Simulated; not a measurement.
## Run report: Rb₂Cl₂, single-point calculation

System: Rb₂Cl₂, multiplicity 3.
Method: UKS PBE0-D4/def2-SVP.

The geometry comes from this level: B3LYP-D4/def2-TZVP.

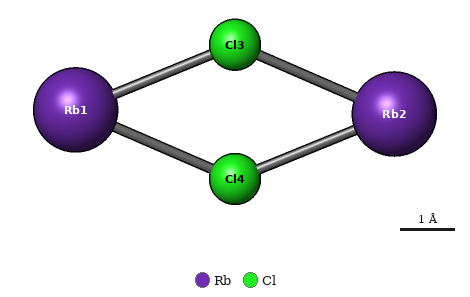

The structure (ball-and-stick view, seen at a tilt; atoms are numbered from 1 in the order of the input). Sticks mark near contacts.

**Key numbers**

- outcome: converged
- total energy: −26342.6549 eV
- mean-field energy: −26342.5594 eV
- dispersion energy: −0.0955 eV
- ⟨S²⟩: 2.003
- SCF solution under orbital rotations: stable
- HOMO (either spin): −2.21 eV
- LUMO (either spin): −4.00 eV
- hardware: 4 threads of Arm Neoverse V1, 95 GiB of memory available, shared host
- wall time: 7.5 s (CPU time 27 s)
- peak memory: 0.27 GiB

**The input**
```yaml
crystal:
  periodic: [false, false, false]
  atoms:
    - {symbol: Rb, position_ang: [-1.704527, 1.806737, -1.597325]}
    - {symbol: Rb, position_ang: [1.705888, -1.802420, 1.600755]}
    - {symbol: Cl, position_ang: [1.049328, 0.292050, -0.789424]}
    - {symbol: Cl, position_ang: [-1.050690, -0.296367, 0.786005]}
basis:
  gaussian: {orbitals: def2-SVP, initial_orbitals: start.molden}
magnetization: {spin_polarized: true, initial_magnetization: 2}
hamiltonian: {xc: pbe0, dispersion: d4}
output: {orbitals: {seedname: orbitals}}
```

Command:
```bash
dft run in.yaml --threads 4 --pin off --events-out ev --progress --plain --max-ram 3916MiB
```

**Log**
```
Functional definition: PBE0
  name "PBE0"
  cite "Adamo & Barone, J. Chem. Phys. 110, 6158 (1999) doi:10.1063/1.478522"
  cite "Perdew, Burke & Ernzerhof, Phys. Rev. Lett. 77, 3865 (1996) doi:10.1103/PhysRevLett.77.3865"
  parent pbe
  parameter a = 0.25
  parameter kappa = 0.804
  parameter beta = 0.06672455060314922
  exchange = (1 - a)*pbe_x(kappa = kappa, mu = beta*pi^2/3) + a*exact_x
  correlation = pbe_c(beta = beta)
779 factors; integrals over basis functions are off by at most 4.0e-4 eV
mean field evaluation 1: about -26342.4297 eV, gradient 3.9e0 eV
mean field evaluation 2: about -26342.4926 eV, gradient 7.7e-2 eV
mean field evaluation 4: about -26342.5594 eV, gradient 1.9e-3 eV
mean field evaluation 8: about -26342.5594 eV, gradient 1.6e-5 eV
mean field evaluation 16: about -26342.5592 eV, gradient 5.2e-2 eV
mean field evaluation 32: about -26342.3849 eV, gradient 3.0e-3 eV
mean field -26342.55937179 eV, -968.0712012853 hartree, gradient 1.5e-5 eV, S^2 2.002878; 7 other end points of the search recorded, 0 dependent functions left out
reference -26342.55941077 eV, -968.0712027177 hartree; 27, 25 occupied and 57, 59 virtual orbitals, 779 factors
Total energy: -26342.65492559 eV, -968.0747128225 hartree
```

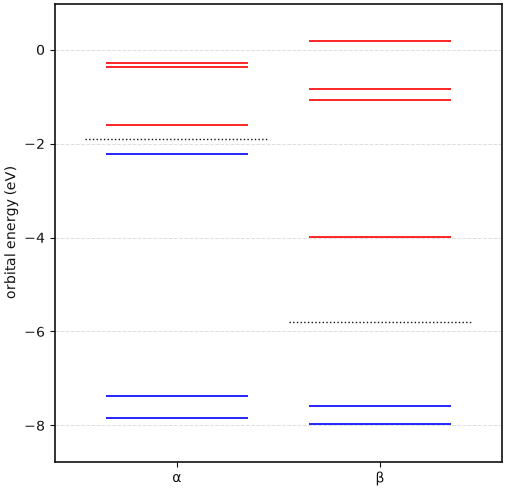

Orbital energies near the frontier for α and β spins; the dotted line parts filled from empty levels, and levels within 0.02 eV of each other stand side by side. α: highest filled −2.21 eV, lowest empty −1.61 eV, 0.60 eV apart; β: highest filled −7.58 eV, lowest empty −4.00 eV, 3.58 eV apart.
